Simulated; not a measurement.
# Refractive index and extinction of diamond

Diamond (C), space group Fd3̄m (No. 227); a = 3.567 Å. The response was computed with PBEsol, from independent transitions between the bands, on a mesh of 16 × 16 × 16 k-points with the bands interpolated in between, with Gaussian lines of 0.17 eV full width. The curves follow from the dielectric function.

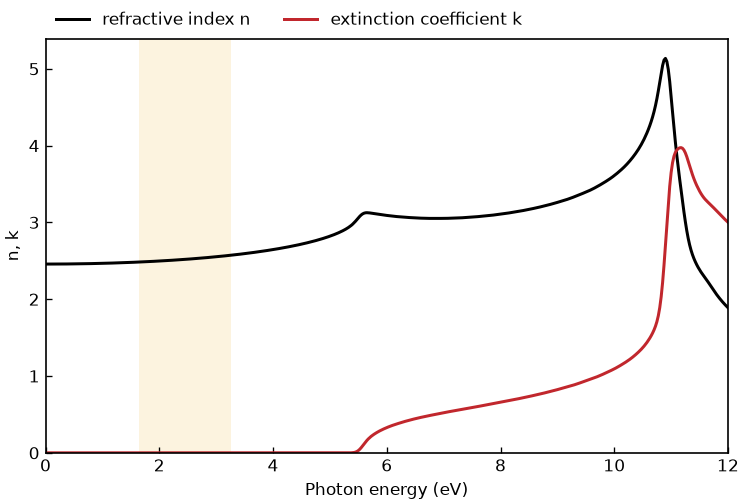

Far below the gap n is 2.46, and at 3 eV it has grown to 2.55. The smallest vertical gap is 5.54 eV. n is largest at 10.9 eV, with 5.14. k, which sets how fast the wave dies away, is largest at 11.2 eV (3.97). Past its maximum n falls steeply while k is large: the anomalous dispersion of a strong absorption band. Visible light is shaded. All of it lies below the calculated gap, so a perfect crystal would be colourless at this level.

Excitons, which would raise the index near the gap, are left out. Local fields are left out too. The smallest gap of all, 4.01 eV, is indirect; the weak absorption that sets in there needs phonons and is missing here. Since PBEsol tends to underestimate gaps, a measured index is probably lower.

Measured cost: 2.4 s on 4 threads of Arm Neoverse V2, shared host (SCF, optical response and bands, PBEsol, C, 2 atoms, k-mesh 11×11×11, cutoff 420 eV, dense mesh 16×16×16).
